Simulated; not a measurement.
**C_Sr in SrO (Fm-3m), charge +2**

One charge state (+2) of a substitutional impurity in SrO (Fm-3m), run in a cell of 54 host atoms with 1 Sr taken out and 1 C put in.

Calculated with an electronic-structure code; plane-wave PAW DFT, r2SCAN; relaxation and single points of a defect supercell at fixed charge in a uniform background.

## (1) Starting point

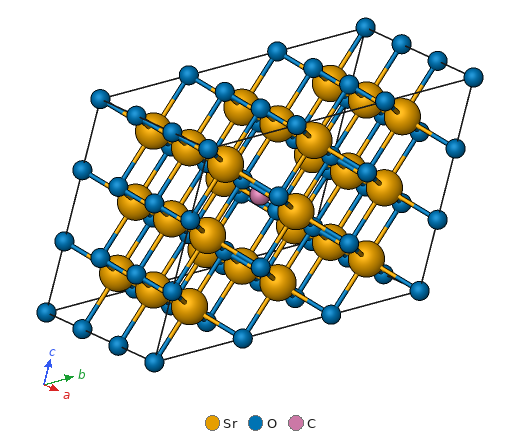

The cell as given, slightly off an axis (strontium orange, oxygen blue, carbon pink). Bonds to atoms that aren't drawn are left out. Some periodic images of atoms are drawn too.

The cell holds 54 atoms: 26 Sr, 27 O and 1 C. Cell: a = 10.947 Å, b = 10.947 Å, c = 10.947 Å, α = 60.0°, β = 60.0°, γ = 60.0°. It derives from SrO (space group Fm-3m). Nearest the centre at fractional (0.500, 0.500, 0.500): C27 at 0.00 Å, O30 at 2.58 Å, O36 at 2.58 Å, O52 at 2.58 Å, O48 at 2.58 Å, O46 at 2.58 Å, O34 at 2.58 Å, Sr11 at 3.65 Å. The cell carries charge +2.

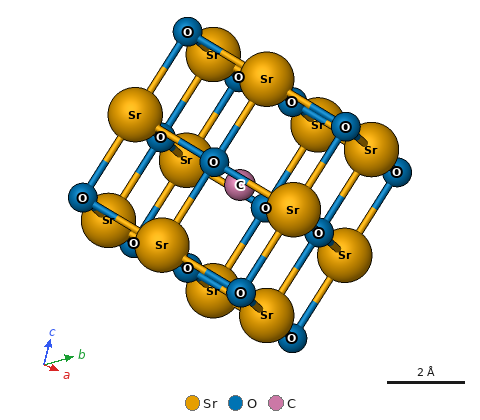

The atoms within 5 Å of the centre.

Coordinates:

```xyz
54
Lattice="0.0000 7.7404 7.7404 7.7404 0.0000 7.7404 7.7404 7.7404 0.0000" Properties=species:S:1:pos:R:3 pbc="T T T"
Sr    2.5801    2.5801    2.5801
O     0.0000    0.0000    0.0000
Sr    5.1603    5.1603    2.5801
O     2.5801    2.5801    0.0000
Sr    7.7404    7.7404    2.5801
O     5.1603    5.1603    0.0000
Sr    5.1603    2.5801    5.1603
O     2.5801    0.0000    2.5801
Sr    7.7404    5.1603    5.1603
O     5.1603    2.5801    2.5801
Sr   10.3205    7.7404    5.1603
O     7.7404    5.1603    2.5801
Sr    7.7404    2.5801    7.7404
O     5.1603    0.0000    5.1603
Sr   10.3205    5.1603    7.7404
O     7.7404    2.5801    5.1603
Sr   12.9007    7.7404    7.7404
O    10.3205    5.1603    5.1603
Sr    2.5801    5.1603    5.1603
O     0.0000    2.5801    2.5801
Sr    5.1603    7.7404    5.1603
O     2.5801    5.1603    2.5801
Sr    7.7404   10.3205    5.1603
O     5.1603    7.7404    2.5801
Sr    5.1603    5.1603    7.7404
O     2.5801    2.5801    5.1603
C     7.7404    7.7404    7.7404
O     5.1603    5.1603    5.1603
Sr   10.3205   10.3205    7.7404
O     7.7404    7.7404    5.1603
Sr    7.7404    5.1603   10.3205
O     5.1603    2.5801    7.7404
Sr   10.3205    7.7404   10.3205
O     7.7404    5.1603    7.7404
Sr   12.9007   10.3205   10.3205
O    10.3205    7.7404    7.7404
Sr    2.5801    7.7404    7.7404
O     0.0000    5.1603    5.1603
Sr    5.1603   10.3205    7.7404
O     2.5801    7.7404    5.1603
Sr    7.7404   12.9007    7.7404
O     5.1603   10.3205    5.1603
Sr    5.1603    7.7404   10.3205
O     2.5801    5.1603    7.7404
Sr    7.7404   10.3205   10.3205
O     5.1603    7.7404    7.7404
Sr   10.3205   12.9007   10.3205
O     7.7404   10.3205    7.7404
Sr    7.7404    7.7404   12.9007
O     5.1603    5.1603   10.3205
Sr   10.3205   10.3205   12.9007
O     7.7404    7.7404   10.3205
Sr   12.9007   12.9007   12.9007
O    10.3205   10.3205   10.3205
```

Known beforehand: the electronic dielectric constant, 3.86, and the static one, 21.43, computed on the host (DFPT, PBEsol, on the r2SCAN cell), and a cell off the functional's own equilibrium shifts the ionic part.

The cell's shortest repeat is 10.9 Å.

## (2) Relaxing the atoms, r2SCAN

Each atom starts 0.05 Å or so off its site in a random direction: a symmetric start keeps its symmetry, and would miss off-centre moves and Jahn–Teller distortions. Forces are taken at one point at (¼, ¼, ¼). The cell holds 2 electrons fewer than the neutral one, with a uniform background that keeps it neutral on the whole.

qp2.relax/input.yaml

```yaml
crystal:
  lattice:
    - [0.0, 2.58013597, 2.58013597]
    - [2.58013597, 0.0, 2.58013597]
    - [2.58013597, 2.58013597, 0.0]
  atoms:
    - { symbol: Sr, position: [0.5, 0.5, 0.5] }
    - { symbol: O, position: [0.0, 0.0, 0.0] }
  supercell: [3, 3, 3]
  defects: [{ substitution: { at: 26, symbol: C } }]
total_charge: 2
basis:
  ecutwfc: 500
  xc_grid: 2
hamiltonian:
  xc: r2scan
  pseudopotentials: { kind: paw, paw: { folder: soft_1 } }
kpoints:
  mp_grid: { grid: [1, 1, 1], shift: [0.25, 0.25, 0.25] }
scf:
  occupations: { method: fixed }
  max_iter: 80
output:
  forces: true
  charged_corrections: { epsilon: 3.86, static_epsilon: 21.43 }
relax:
  f_tol: 0.02
  max_steps: 80
  random_displacement: { amplitude: 0.05, seed: 3468 }
checkpoint:
  write: "../qp2.relax.run"
  compress: false
  write_wavefunctions: true
  write_every: 100000
```

On the command line:

```bash
> dft run input.yaml --threads 8 --pin off --max-ram 15073MiB --backend cpu --events-out ev --progress --plain --runs-dir out
```

Numbers of over 12 decimals in the logs are rounded to 6 here.

The log of the run:

```text
[... repeated set-up lines and file paths are left out, and long positions are rounded to six places ...]
Engine: dft, aarch64-unknown-linux-gnu
Pseudopotentials: kind: paw
Pseudopotential: Sr, paw, valence charge 10, recommended cutoff 500 eV (meta_gga), soft_1/Sr.paw
Pseudopotential: O, paw, valence charge 6, recommended cutoff 500 eV (meta_gga), soft_1/O.paw
Pseudopotential: C, paw, valence charge 4, recommended cutoff 500 eV (meta_gga), soft_1/C.paw
Functional definition: r2SCAN
  parameter k0 = 0.174
  parameter k1 = 0.065
  parameter a1 = 4.9479
  exchange = r2scan_x(k0 = k0, k1 = k1, a1 = a1)
  correlation = r2scan_c
Crystal: 54 atoms, lattice volume = 927.516 Å³
Basis set: ecut = 500 eV, 23505 PW (Γ), exchange–correlation on 160×160×160 points (8 copies of the dense FFT grid, shifted against one another)
Bands: 266, of which v1, the nominal top of the filled ones, is band 212 counted from 1 (211 counted from 0)
Symmetry: 1 space group operations
k-points: 1
Non-local potential: Sr, projectors of the file, l = 0: 3, l = 1: 2, l = 2: 2
Non-local potential: O, projectors of the file, l = 0: 2, l = 1: 2, l = 2: 1
Non-local potential: C, projectors of the file, l = 0: 2, l = 1: 2, l = 2: 1
PAW form: soft (Blöchl's): semilocal exchange-correlation on the pseudo side does not see the compensation charge
PAW frozen core: Sr, regenerated for the run's functional (the file was generated under x = pbe(κ = 0.804, μ = 0.219515), c = pbe(β = 0.066725))
PAW frozen core: O, regenerated for the run's functional (the file was generated under x = pbe(κ = 0.804, μ = 0.219515), c = pbe(β = 0.066725))
PAW frozen core: C, regenerated for the run's functional (the file was generated under x = pbe(κ = 0.804, μ = 0.219515), c = pbe(β = 0.066725))
PAW one-centre angular grid: Sr, 302 points (default); XC on 160 Gauss nodes
PAW one-centre angular grid: O, 302 points (default); XC on 160 Gauss nodes
PAW one-centre angular grid: C, 302 points (default); XC on 219 of its mesh's 2255 points in the sphere
Initial density: superposition of atomic densities (chi_scale 0.1, normalization cell, long waves kept (reshape's long-wave potential 0.31 eV rms))
Initial wavefunctions: pseudopotential atomic-orbital guess
Functional: x = r2scan, c = r2scan; τ floored in thin density (d = 2e-4 eV/Å³)
SCF iter   1: F=—  HF=-108142.909597 eV  |F-HF|=—  |Δ(HF+E_count)|=         —  Δρ=7.77e-2  dr2=9.77e1  dr2_τ=2.78e0  ethr=3.10e-3  ⟨swp⟩=17.0  Hψ=1498  notcnv=0  defer=53
preconditioner: auto → Resta (q_TF=auto, 2.395 Å⁻¹)  ε∞=3.2  [insulator: Δε(μ)=0.245 eV  Ē_g=16.017 eV  n_scr=180 (ndim 8)  ℏωp=23.5 eV  f_vac=0.000  ε∞_Penn≈3.2]
SCF iter   2: F=—  HF=-108128.242830 eV  |F-HF|=—  |Δ(HF+E_count)|=    1.47e1  Δρ=3.67e-2  dr2=1.43e1  dr2_τ=1.70e0  ethr=3.10e-3  ⟨swp⟩=5.0  Hψ=563  notcnv=0  defer=50
SCF iter   3: F=—  HF=-108128.710656 eV  |F-HF|=—  |Δ(HF+E_count)|=   4.68e-1  Δρ=3.69e-2  dr2=1.61e1  dr2_τ=1.13e0  ethr=3.10e-3  ⟨swp⟩=3.0  Hψ=453  notcnv=0  defer=50
SCF iter   4: F=—  HF=-108128.552013 eV  |F-HF|=—  |Δ(HF+E_count)|=   1.59e-1  Δρ=2.58e-2  dr2=8.20e0  dr2_τ=4.92e-1  ethr=3.10e-3  ⟨swp⟩=3.0  Hψ=475  notcnv=0  defer=51
SCF iter   5: F=—  HF=-108129.284453 eV  |F-HF|=—  |Δ(HF+E_count)|=   7.32e-1  Δρ=2.81e-2  dr2=9.53e0  dr2_τ=6.01e-1  ethr=1.93e-3  ⟨swp⟩=2.0  Hψ=367  notcnv=0  defer=50
SCF iter   6: F=—  HF=-108128.326170 eV  |F-HF|=—  |Δ(HF+E_count)|=   9.58e-1  Δρ=1.63e-2  dr2=3.59e0  dr2_τ=1.11e-1  ethr=1.93e-3  ⟨swp⟩=2.0  Hψ=242  notcnv=0  defer=50
SCF iter   7: F=—  HF=-108128.143664 eV  |F-HF|=—  |Δ(HF+E_count)|=   1.83e-1  Δρ=1.15e-2  dr2=9.89e-1  dr2_τ=4.44e-2  ethr=8.47e-4  ⟨swp⟩=2.0  Hψ=284  notcnv=0  defer=50
SCF iter   8: F=—  HF=-108128.070586 eV  |F-HF|=—  |Δ(HF+E_count)|=   7.31e-2  Δρ=8.10e-3  dr2=4.43e-1  dr2_τ=2.28e-2  ethr=2.33e-4  ⟨swp⟩=2.0  Hψ=272  notcnv=0  defer=52
SCF iter   9: F=—  HF=-108128.146663 eV  |F-HF|=—  |Δ(HF+E_count)|=   7.61e-2  Δρ=1.20e-2  dr2=1.57e0  dr2_τ=7.78e-2  ethr=1.04e-4  ⟨swp⟩=3.0  Hψ=299  notcnv=0  defer=52  recentre
SCF iter  10: F=—  HF=-108128.089424 eV  |F-HF|=—  |Δ(HF+E_count)|=   5.72e-2  Δρ=8.65e-3  dr2=7.20e-1  dr2_τ=2.83e-2  ethr=1.04e-4  ⟨swp⟩=2.0  Hψ=298  notcnv=0  defer=52
[...]
SCF iter  74: F=—  HF=-108128.048245 eV  |F-HF|=—  |Δ(HF+E_count)|=   8.99e-5  Δρ=4.44e-3  dr2=6.38e-2  dr2_τ=5.03e-3  ethr=1.31e-5  ⟨swp⟩=1.0  Hψ=216  notcnv=0  defer=50
SCF iter  75: F=—  HF=-108128.048406 eV  |F-HF|=—  |Δ(HF+E_count)|=   1.62e-4  Δρ=4.80e-3  dr2=7.47e-2  dr2_τ=5.90e-3  ethr=1.31e-5  ⟨swp⟩=1.0  Hψ=216  notcnv=0  defer=50
SCF iter  76: F=—  HF=-108128.048199 eV  |F-HF|=—  |Δ(HF+E_count)|=   2.07e-4  Δρ=4.41e-3  dr2=6.29e-2  dr2_τ=4.99e-3  ethr=1.31e-5  ⟨swp⟩=1.0  Hψ=216  notcnv=0  defer=50
SCF iter  77: F=—  HF=-108128.048364 eV  |F-HF|=—  |Δ(HF+E_count)|=   1.65e-4  Δρ=4.78e-3  dr2=7.45e-2  dr2_τ=5.87e-3  ethr=1.31e-5  ⟨swp⟩=1.0  Hψ=216  notcnv=0  defer=50
SCF iter  78: F=—  HF=-108128.049865 eV  |F-HF|=—  |Δ(HF+E_count)|=   1.50e-3  Δρ=4.42e-3  dr2=6.32e-2  dr2_τ=4.97e-3  ethr=1.31e-5  ⟨swp⟩=1.0  Hψ=486  notcnv=0
SCF iter  79: F=—  HF=-108128.050004 eV  |F-HF|=—  |Δ(HF+E_count)|=   1.39e-4  Δρ=4.77e-3  dr2=7.45e-2  dr2_τ=5.87e-3  ethr=1.31e-5  ⟨swp⟩=1.0  Hψ=486  notcnv=0
SCF iter  80: F=—  HF=-108128.049885 eV  |F-HF|=—  |Δ(HF+E_count)|=   1.19e-4  Δρ=4.43e-3  dr2=6.35e-2  dr2_τ=4.99e-3  ethr=1.31e-5  ⟨swp⟩=1.0  Hψ=486  notcnv=0
Error: did not converge after 80 iterations: dr2 = 6.35e-2 (threshold 1.00e-5), under the density mixer `msr1`, which `scf.mixing.algorithm: auto` chose by the deck's other keys (type `scf.mixing.algorithm: msr1` to keep it); [...]
```

Elapsed: 54 s, on 8 threads of Arm Neoverse V1, shared host; peak memory 2 GiB.

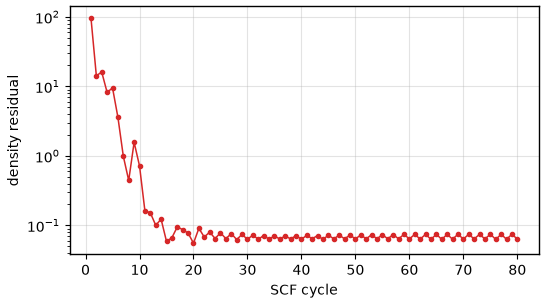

Residual by cycle in this run.

No converged result was reached; the numbers in the log don't describe the system.

After 80 cycles the residual stands at 0.064, against 0.072 at cycle 41 and a least value of 0.055. The cap of 80 cycles in the input ended the loop.

The program's message: “Error: did not converge after 80 iterations: dr2 = 6.35e-2 (threshold 1.00e-5), under the density mixer `msr1`, which `scf.mixing.algorithm: auto` chose by the deck's other keys (type `scf.mixing.algo …”

(Continued in part 2 of 3.)

[Logs are printed without paths, hosts, clocks, repeated set-up lines and the standing remarks that a program may print on its own settings, such as how far it seeks lower states.]

[Hosts, paths, dates, database ids (printed as entryN), source tags and the programs' standing remarks are cut or masked in the printed files.]

[A defect's name tells the site on which it was built; relaxed atoms can leave that site.]

[For some hosts the program warned that the k-mesh of the response run may be too coarse for force constants and the static dielectric constant; such warnings are not shown here.]
